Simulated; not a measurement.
# Mg₂Ge: zone-centre modes as displacements

Mg₂Ge (space group Fm3̄m, No. 225), a = 6.286 Å. Drawn are two of the zone-centre modes. The arrows give direction and relative size of each atom's displacement. Modes computed with LDA by linear response (a plane-wave cutoff of 420 eV and 10 × 10 × 10 k-points), at the computed lattice constants.

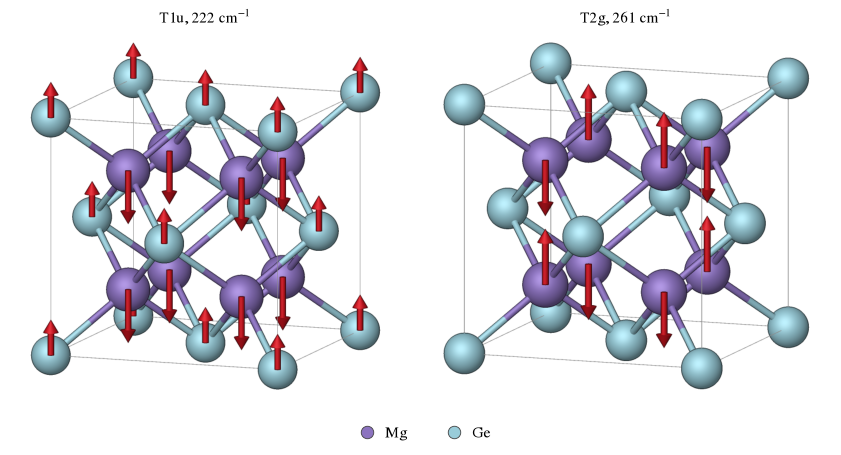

- The T1u mode at 222 cm⁻¹ is threefold, so the motion can also point elsewhere; in it Mg has 60 % of the kinetic energy.
- The T2g mode at 261 cm⁻¹ is threefold, so the motion can also point elsewhere; in it only Mg atoms move.

Measured cost: 8 s on 4 threads of Arm Neoverse V2, shared host (DFPT phonons, LDA, Mg2Ge, 3 atoms, k-mesh 10×10×10, cutoff 420 eV).
